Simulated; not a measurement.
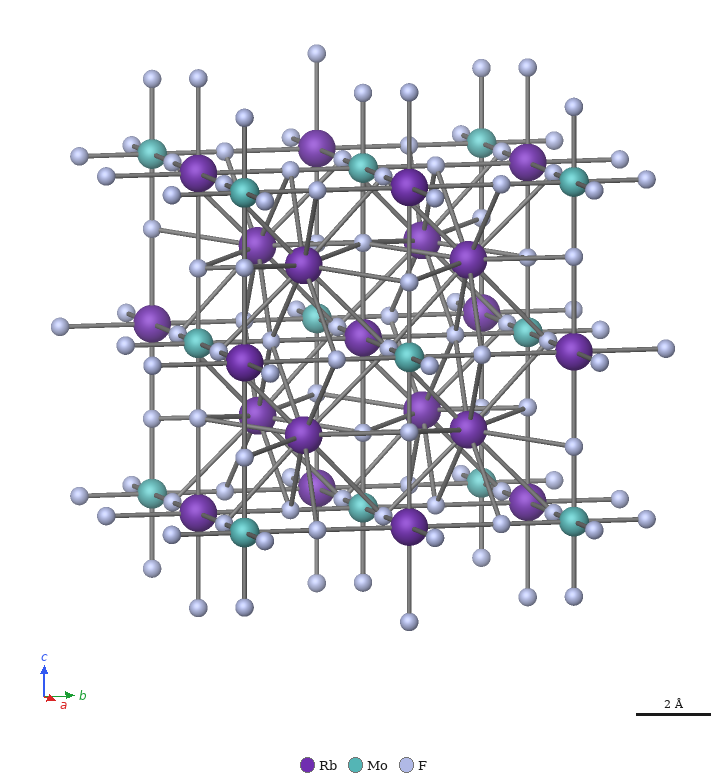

Figure 1. The structure as given in the input (ball-and-stick view of the cell 4 times as large as that of the calculation, set on its symmetry axes, seen slightly off an axis; bonded neighbours outside the cell are drawn too). An atom can appear more than once, as a periodic image.

**Run report: Rb3MoF6, single-point calculation**

The run: single-point calculation of Rb3MoF6 (Fm-3m, 10 atoms in the cell). Method and program: DFT PBE, scalar-relativistic, plane waves, PAW, spin-polarised.

The structure derives from a Materials Project entry. Figures and captions count atoms from 1; the log counts them from 0 in places.

### Log
```
Engine: dft, aarch64-unknown-linux-gnu
Pseudopotentials: kind: paw
Pseudopotential: Rb, paw, valence charge 9, recommended cutoff 420 eV (normal), Rb.paw
Pseudopotential: Mo, paw, valence charge 14, recommended cutoff 420 eV (normal), Mo.paw
Pseudopotential: F, paw, valence charge 7, recommended cutoff 420 eV (normal), F.paw
Functional definition: PBE
  parameter kappa = 0.804
  parameter beta = 0.06672455060314922
  exchange = pbe_x(kappa = kappa, mu = beta*pi^2/3)
  correlation = pbe_c(beta = beta)
Crystal: 10 atoms, lattice volume = 200.667 Å³
Basis set: ecut = 420 eV, 3839 PW (Γ), exchange–correlation on 90×90×90 points (8 copies of the dense FFT grid, shifted against one another)
Bands: 52, of which v1, the nominal top of the filled ones, is band 42 counted from 1 (41 counted from 0)
Symmetry: 48 space group operations
Space group: Fm-3m (ITA 225), of the structure as read, at distance tolerance 5.9e-5 Å
Magnetic group: BNS 225.116 (UNI 1618), of the structure as read, at distance tolerance 5.9e-5 Å
k-points: 16 of 216
Non-local potential: Rb, projectors of the file, l = 0: 3, l = 1: 2, l = 2: 2
Non-local potential: Mo, projectors of the file, l = 0: 3, l = 1: 2, l = 2: 2, l = 3: 1
Non-local potential: F, projectors of the file, l = 0: 2, l = 1: 2, l = 2: 1
PAW form: soft (Blöchl's): semilocal exchange-correlation on the pseudo side does not see the compensation charge
PAW one-centre angular grid: Rb, 110 points (default); XC on 64 Gauss nodes
PAW one-centre angular grid: Mo, 590 points (default); XC on 64 Gauss nodes
PAW one-centre angular grid: F, 110 points (default); XC on 64 Gauss nodes
Initial density: superposition of atomic densities (chi_scale 0.1, normalization cell, long waves kept (reshape's long-wave potential 0.04 eV rms))
Starting moments: Σ|m| = 1 μB on 1 of 10 sites
Initial wavefunctions: pseudopotential atomic-orbital guess
Functional: x = pbe(κ = 0.804, μ = 0.2195149727645171), c = pbe(β = 0.06672455060314922)
SCF iter   1: F=—  HF=-19626.436886 eV  |F-HF|=—  |Δ(HF+E_count)|=         —  Δρ=6.71e-2 (↑6.66e-2 ↓6.71e-2)  dr2=3.11e1  dr2_m=1.01e0  M=2.839 μB ∫|m|=2.861 μB  β_m=0.30  ethr=3.10e-3  ⟨swp⟩=9.3  Hψ=7593  notcnv=0  defer=1
Mixer restart at iter 1: flushing history
preconditioner: auto → Kerker (q_TF=auto, 2.355 Å⁻¹)  [metal: Δε(μ)=0.033 eV  Ē_g=10.494 eV  σ=0.050 eV  W_gap=0.36  n_scr=58 (ndim 8)  ℏωp=19.8 eV  f_vac=0.007  D(μ)=5.24/eV (n_scr^D=26)]
spin=Collinear: Kerker preconditioning applied to the charge; magnetization (m = ρ↑ − ρ↓) channel mixes plain (no charge-response kernel on spin).
SCF iter   2: F=—  HF=-19620.682745 eV  |F-HF|=—  |Δ(HF+E_count)|=    5.75e0  Δρ=3.14e-2 (↑3.14e-2 ↓3.07e-2)  dr2=9.06e0  dr2_m=6.59e-1  M=2.956 μB ∫|m|=2.987 μB  β_m=0.41  ethr=3.10e-3  ⟨swp⟩=3.1  Hψ=3359  notcnv=0  defer=157
SCF iter   3: F=—  HF=-19618.761443 eV  |F-HF|=—  |Δ(HF+E_count)|=    1.92e0  Δρ=1.55e-2 (↑1.55e-2 ↓1.48e-2)  dr2=3.22e0  dr2_m=1.70e-1  M=3.000 μB ∫|m|=3.054 μB  β_m=0.67  ethr=3.10e-3  ⟨swp⟩=3.2  Hψ=3007  notcnv=0  defer=168
SCF iter   4: F=—  HF=-19617.505571 eV  |F-HF|=—  |Δ(HF+E_count)|=    1.26e0  Δρ=5.79e-3 (↑5.79e-3 ↓4.81e-3)  dr2=4.15e-1  dr2_m=1.00e-2  M=3.000 μB ∫|m|=3.081 μB  β_m=0.83  ethr=3.10e-3  ⟨swp⟩=4.5  Hψ=3622  notcnv=0  defer=164
SCF iter   5: F=—  HF=-19617.431214 eV  |F-HF|=—  |Δ(HF+E_count)|=   7.44e-2  Δρ=2.34e-3 (↑2.34e-3 ↓1.50e-3)  dr2=3.58e-2  dr2_m=1.48e-3  M=3.000 μB ∫|m|=3.080 μB  β_m=0.84  ethr=4.99e-4  ⟨swp⟩=3.7  Hψ=2757  notcnv=0  defer=173
SCF iter   6: F=—  HF=-19617.439301 eV  |F-HF|=—  |Δ(HF+E_count)|=   8.09e-3  Δρ=7.89e-4 (↑7.89e-4 ↓6.85e-4)  dr2=6.73e-3  dr2_m=2.90e-5  M=3.000 μB ∫|m|=3.084 μB  β_m=0.92  ethr=4.32e-5  ⟨swp⟩=2.3  Hψ=3258  notcnv=0  defer=173
SCF iter   7: F=—  HF=-19617.441676 eV  |F-HF|=—  |Δ(HF+E_count)|=   2.37e-3  Δρ=2.14e-4 (↑2.14e-4 ↓1.97e-4)  dr2=8.10e-4  dr2_m=4.49e-6  M=3.000 μB ∫|m|=3.085 μB  β_m=0.96  ethr=8.11e-6  ⟨swp⟩=2.0  Hψ=2432  notcnv=0  defer=173
SCF iter   8: F=—  HF=-19617.442115 eV  |F-HF|=—  |Δ(HF+E_count)|=   4.39e-4  Δρ=8.29e-5 (↑8.29e-5 ↓8.13e-5)  dr2=1.81e-4  dr2_m=1.68e-7  M=3.000 μB ∫|m|=3.085 μB  β_m=0.98  ethr=9.76e-7  ⟨swp⟩=2.3  Hψ=2396  notcnv=0  defer=173
SCF iter   9: F=—  HF=-19617.442131 eV  |F-HF|=—  |Δ(HF+E_count)|=   1.64e-5  Δρ=3.54e-5 (↑3.09e-5 ↓3.54e-5)  dr2=1.71e-5  dr2_m=1.53e-7  M=3.000 μB ∫|m|=3.085 μB  β_m=0.99  ethr=2.18e-7  ⟨swp⟩=2.0  Hψ=2541  notcnv=0  defer=173
SCF iter  10: F=—  HF=-19617.441789 eV  |F-HF|=—  |Δ(HF+E_count)|=   3.42e-4  Δρ=1.55e-5 (↑1.55e-5 ↓1.34e-5)  dr2=3.72e-6  dr2_m=2.01e-8  M=3.000 μB ∫|m|=3.085 μB  β_m=0.99  ethr=2.06e-8  ⟨swp⟩=2.0  Hψ=2904  notcnv=0  defer=173
SCF iter  11: F=—  HF=-19617.441789 eV  |F-HF|=—  |Δ(HF+E_count)|=   2.73e-7  Δρ=8.62e-6 (↑8.62e-6 ↓7.54e-6)  dr2=5.55e-7  dr2_m=1.15e-9  M=3.000 μB ∫|m|=3.085 μB  β_m=1.00  ethr=4.48e-9  ⟨swp⟩=2.0  Hψ=2509  notcnv=0  defer=173
SCF iter  12: F=—  HF=-19617.441789 eV  |F-HF|=—  |Δ(HF+E_count)|=   6.19e-8  Δρ=6.33e-6 (↑5.21e-6 ↓6.33e-6)  dr2=1.98e-7  dr2_m=1.40e-9  M=3.000 μB ∫|m|=3.085 μB  β_m=0.94  ethr=6.69e-10  ⟨swp⟩=2.0  Hψ=2768  notcnv=0  defer=173
SCF iter  13: F=-19617.441789 eV  HF=-19617.441789 eV  |F-HF|=9.28e-9  |Δ(HF+E_count)|=   1.20e-8  Δρ=1.18e-6 (↑1.18e-6 ↓9.02e-7)  dr2=9.78e-9  dr2_m=8.32e-11  M=3.000 μB ∫|m|=3.085 μB  ethr=1.20e-10  ⟨swp⟩=13.4  Hψ=7527  notcnv=0
SCF 1 converged in 13 iterations: F = -19617.441789 eV  dr2 = 9.78e-9
  greatest PAW one-centre occupation: 0.999 electrons in one spin orbital (limit 2), on the Mo atom at site 3 (counted from 0), in its partial waves of l = 0
```

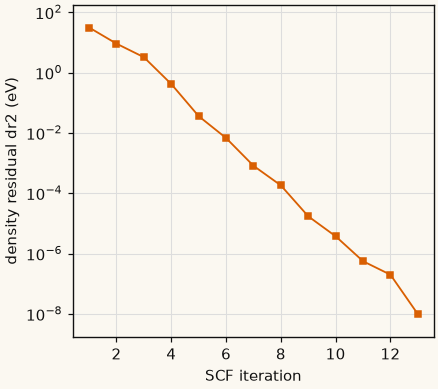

Figure 2. Convergence of the self-consistent field: density residual dr2 against the SCF iteration. The residual falls at every step.

```
SCF converged after 13 iterations
Magnetization: 3.0000 μB (43.0000 up, 40.0000 down)
Absolute magnetization: 3.0932 μB (∫|ρ↑−ρ↓|, with the PAW one-centre terms)
Spin contamination: 0.0063 ħ² per cell (⟨S²⟩ above its minimum at these occupations)
Per-site moments (μB) at R_I (Å): [(0.001129699346558513, 1.3600469806529276), (0.0011296993465588988, 1.3600469806529278), (-0.00023407581075944123, 1.0710954772853851), (1.6622835075227735, 0.8456858978083652), (0.041972966069055546, 0.8456858978083652), (0.04197296606905556, 0.8456858978083652), (0.041972966069055345, 0.8456858978083652), (0.04197296606905526, 0.8456858978083652), (0.0419729660690554, 0.8456858978083652), (0.041972966069055234, 0.8456858978083652)]
Free energy (F): -19617.441789 eV
Harris-Foulkes:  -19617.441789 eV  (|F-HF|=9.28e-9)
Internal energy: -19617.441789 eV  (E = F + TS)
E sigma→0 (E₀):  -19617.441789 eV
Fermi energy:    7.049752 eV
--- Per-component energies (eV) ---
  E_band       = -676.939344
  E_kinetic    = 2261.121479
  E_local      = -7621.075884  (includes V_loc(G=0)·N_el)
  E_nonlocal   = 1105.889226
  E_hartree    = 2742.487231
  E_xc         = -1056.526022
  E_vxc        = -1256.225502  (∫ρ·V_xc dr)
  E_paw        = -12258.995583  (= ΣΔE_a)
  E_vpaw       = -651.634473  (= ΣTr[D̂ρ^β])
  E_aug_tail   = 0.012471  (compensation charges beyond the density's cutoff)
  E_ewald      = -4790.354707
  E_smearing   = -0.000000  (= −TS)
  E_closure    = -0.000000  (closes the sum)
  Σ components = -19617.441789   (vs F -19617.441789, Δ=0.00e0)
--- Forces (eV/Å), atoms counted from 1 ---
  atom   1  Rb     0.00000000     0.00000000    -0.00000000
  atom   2  Rb    -0.00000000     0.00000000     0.00000000
  atom   3  Rb     0.00000000    -0.00000000    -0.00000000
  atom   4  Mo     0.00000000     0.00000000    -0.00000000
  atom   5  F      0.07675385     0.00000000    -0.00000000
  atom   6  F     -0.00000000     0.00000000     0.07675385
  atom   7  F     -0.07675385    -0.00000000     0.00000000
  atom   8  F     -0.00000000     0.07675385     0.00000000
  atom   9  F      0.00000000    -0.07675385     0.00000000
  atom  10  F      0.00000000    -0.00000000    -0.07675385
  max |Σ_I F_I| component: 5.55e-17 eV/Å
--- Stress (GPa, compression-positive) ---
        1.807118      -0.000000       0.000000
       -0.000000       1.807118      -0.000000
        0.000000      -0.000000       1.807118
  P = ⅓ Tr σ = 1.8071 GPa (18.071 kbar)
--- Band table (eV; the first three rows and the last of 32) ---
  k-point 0 ↑: bands = ["-55.7280", "-30.0069", "-30.0069", "-30.0069", "-21.6454", "-21.6266", "-20.2827", "-17.8393", "-17.7649", "-17.7649", "-17.5571", "-17.5571", "-17.5571", "-5.7998", "-5.7998", "-5.7998", "-5.7141", "-5.7141", "-5.7141", "-4.5295", "-4.5295", "-4.5295", "-0.7253", "-0.7253", "-0.5487", "-0.1294", "-0.1294", "-0.1294", "0.6860", "0.6860", "0.6860", "1.0701", "1.0701", "1.0701", "1.2427", "1.2427", "1.2427", "1.4869", "1.4869", "1.4869", "6.1926", "6.1926", "6.1926", "7.7798", "9.3978", "9.3978", "10.7893", "10.7893", "11.2201", "11.2201", "11.2201", "11.9388"]
  k-point 1 ↑: bands = ["-55.7280", "-30.0069", "-30.0069", "-30.0069", "-21.6436", "-21.6274", "-20.2816", "-17.8651", "-17.7693", "-17.7693", "-17.5526", "-17.5526", "-17.5343", "-5.7913", "-5.7913", "-5.7852", "-5.7162", "-5.7162", "-5.7000", "-4.5484", "-4.5415", "-4.5415", "-0.6401", "-0.6401", "-0.4602", "-0.1482", "-0.1193", "-0.1193", "0.6130", "0.6435", "0.6435", "1.0375", "1.0375", "1.0842", "1.1479", "1.1890", "1.1890", "1.4676", "1.4676", "1.4712", "6.2113", "6.2127", "6.2127", "8.0496", "9.4818", "9.4818", "10.8703", "10.8703", "11.1404", "11.3410", "11.3410", "11.6254"]
  k-point 2 ↑: bands = ["-55.7280", "-30.0070", "-30.0069", "-30.0069", "-21.6391", "-21.6300", "-20.2793", "-17.9084", "-17.7776", "-17.7776", "-17.5440", "-17.5440", "-17.4968", "-5.7717", "-5.7717", "-5.7438", "-5.7228", "-5.7228", "-5.6841", "-4.5850", "-4.5650", "-4.5650", "-0.4314", "-0.4314", "-0.2388", "-0.1743", "-0.0961", "-0.0961", "0.4279", "0.5057", "0.5057", "0.9475", "0.9634", "0.9634", "1.1067", "1.1067", "1.1168", "1.4275", "1.4275", "1.4360", "6.2480", "6.2522", "6.2522", "8.7574", "9.6483", "9.6483", "10.6194", "11.1306", "11.1306", "11.4966", "11.5828", "11.5828"]
  k-point 15 ↓: bands = ["-54.0049", "-28.1316", "-28.1316", "-28.1316", "-21.6343", "-21.6316", "-20.2798", "-17.8369", "-17.6985", "-17.6509", "-17.4624", "-17.4608", "-17.4316", "-5.7755", "-5.7574", "-5.7508", "-5.7016", "-5.6675", "-5.6553", "-4.5588", "-4.5421", "-4.5300", "-0.5636", "-0.4568", "-0.1730", "0.0508", "0.2092", "0.2929", "0.5510", "0.6388", "0.6849", "1.0857", "1.1228", "1.1308", "1.1668", "1.2564", "1.2836", "1.3711", "1.4567", "1.5517", "8.5024", "8.5626", "8.5844", "10.0049", "10.0050", "10.4160", "10.6258", "10.9543", "11.3247", "11.6604", "11.8654", "11.9185"]
--- Löwdin populations: 10 sites ---
  site symbol       q [e]    m [muB]
     0     Rb      8.1339     0.0104
     1     Rb      8.1339     0.0104
     2     Rb      8.1336    -0.0007
     3     Mo     12.5986     2.6434
     4      F      7.6095     0.0450
     5      F      7.6095     0.0450
     6      F      7.6095     0.0450
     7      F      7.6095     0.0450
     8      F      7.6095     0.0450
     9      F      7.6095     0.0450
  spilling = 0.004129 (of n_electrons = 83.000000)
--- Bader charges: 10 sites ---
  site symbol  charge [e]  shift [e]    m [muB]
     0     Rb      0.9145     0.0000     0.0034
     1     Rb      0.9145     0.0000     0.0034
     2     Rb      0.8840     0.0000     0.0041
     3     Mo      1.9972     0.0010     2.5463
     4      F     -0.7850     0.0002     0.0738
     5      F     -0.7850     0.0002     0.0738
     6      F     -0.7850     0.0002     0.0738
     7      F     -0.7850     0.0002     0.0738
     8      F     -0.7850     0.0002     0.0738
     9      F     -0.7850     0.0002     0.0738
  estimated error of the sums over rays = 1.5e-4 e
```

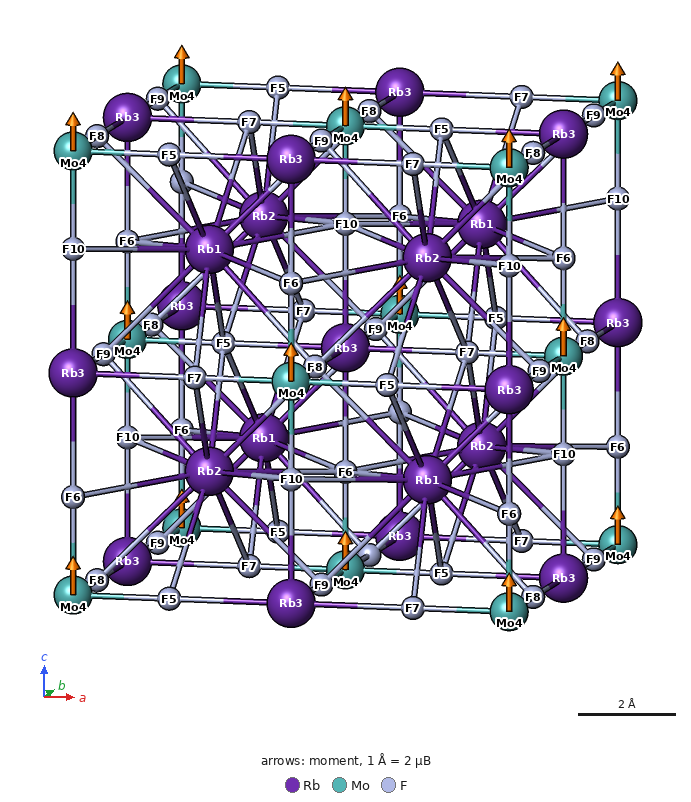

Figure 3. Magnetic moments of the sites as orange arrows (ball-and-stick view of the cell 4 times as large as that of the calculation, set on its symmetry axes, seen slightly off an axis; atoms are numbered from 1 in the order of the input); small moments hardly show. The run is collinear, so the axis drawn is arbitrary. Site moments: Mo4 (1.66 μB). They are counted near the atoms and needn't add up to the moment of the cell.

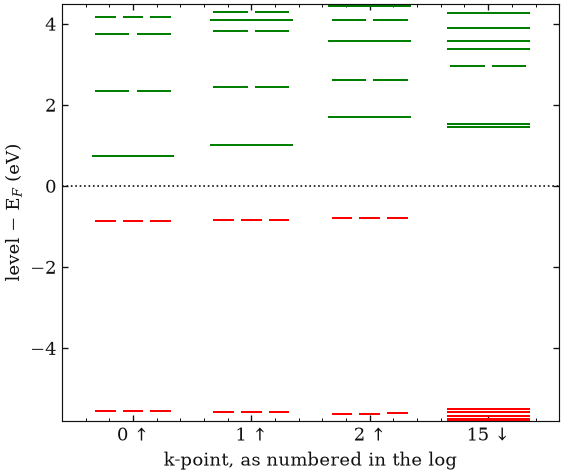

Figure 4. Kohn–Sham levels near the Fermi level (dotted) at the few k-points that the log prints; levels within 0.02 eV of each other stand side by side. Among these points the highest filled and lowest empty levels are 1.53 eV apart; the gap on the full mesh, 1.47 eV, has an edge at a point that isn't printed.

This output came from the following input.

### Input
```yaml
crystal:
  lattice:
    - [0.0, 4.6467427275, 4.6467427275]
    - [4.6467427275, 0.0, 4.6467427275]
    - [4.6467427275, 4.6467427275, 0.0]
  atoms:
    - { symbol: Rb, position: [0.75, 0.75, 0.75] }
    - { symbol: Rb, position: [0.25, 0.25, 0.25] }
    - { symbol: Rb, position: [0.5, 0.5, 0.5] }
    - { symbol: Mo, position: [0.0, 0.0, 0.0], spin: 1.0 }
    - { symbol: F, position: [0.77939949, 0.22060051, 0.22060051] }
    - { symbol: F, position: [0.22060051, 0.22060051, 0.77939949] }
    - { symbol: F, position: [0.22060051, 0.77939949, 0.77939949] }
    - { symbol: F, position: [0.22060051, 0.77939949, 0.22060051] }
    - { symbol: F, position: [0.77939949, 0.22060051, 0.77939949] }
    - { symbol: F, position: [0.77939949, 0.77939949, 0.22060051] }
magnetization:
  spin_polarized: true
basis:
  ecutwfc: 420
  fft_grid_basis: typed
kpoints:
  mp_grid: { grid: [6, 6, 6] }
hamiltonian:
  xc: pbe
  pseudopotentials: { kind: paw }
scf:
  occupations: { method: gaussian, width: 0.05 }
output:
  forces: true
  stress: true
  eigenvalues: true
  bader: true
  write_density: true
  volumetric_format: npy
  populations: true
  elf: true
```

Command:
```bash
dft run input.yaml --threads 2 --pin off --max-ram 4096MiB --backend cpu --events-out ev --progress --plain --runs-dir out
```

### Results in brief

```json
{"quantity": "outcome", "value": "converged"}
{"quantity": "space group (tolerance 0.01 Å)", "value": "Fm-3m (225)"}
{"quantity": "electrons treated", "value": "83"}
{"quantity": "free energy", "value": "−19617.4418 eV"}
{"quantity": "Fermi energy", "value": "7.050 eV"}
{"quantity": "gap on the k-point mesh", "value": "1.47 eV"}
{"quantity": "net moment of the cell", "value": "3.00 μB"}
{"quantity": "integrated absolute moment", "value": "3.09 μB"}
{"quantity": "pressure", "value": "1.81 GPa"}
{"quantity": "largest force (length of the vector)", "value": "0.077 eV/Å"}
{"quantity": "hardware", "value": "2 threads of Arm Neoverse N1, 98 GiB of memory available, shared host"}
{"quantity": "wall time", "value": "76 s (CPU time 2.5 min)"}
{"quantity": "peak memory", "value": "0.62 GiB"}
```
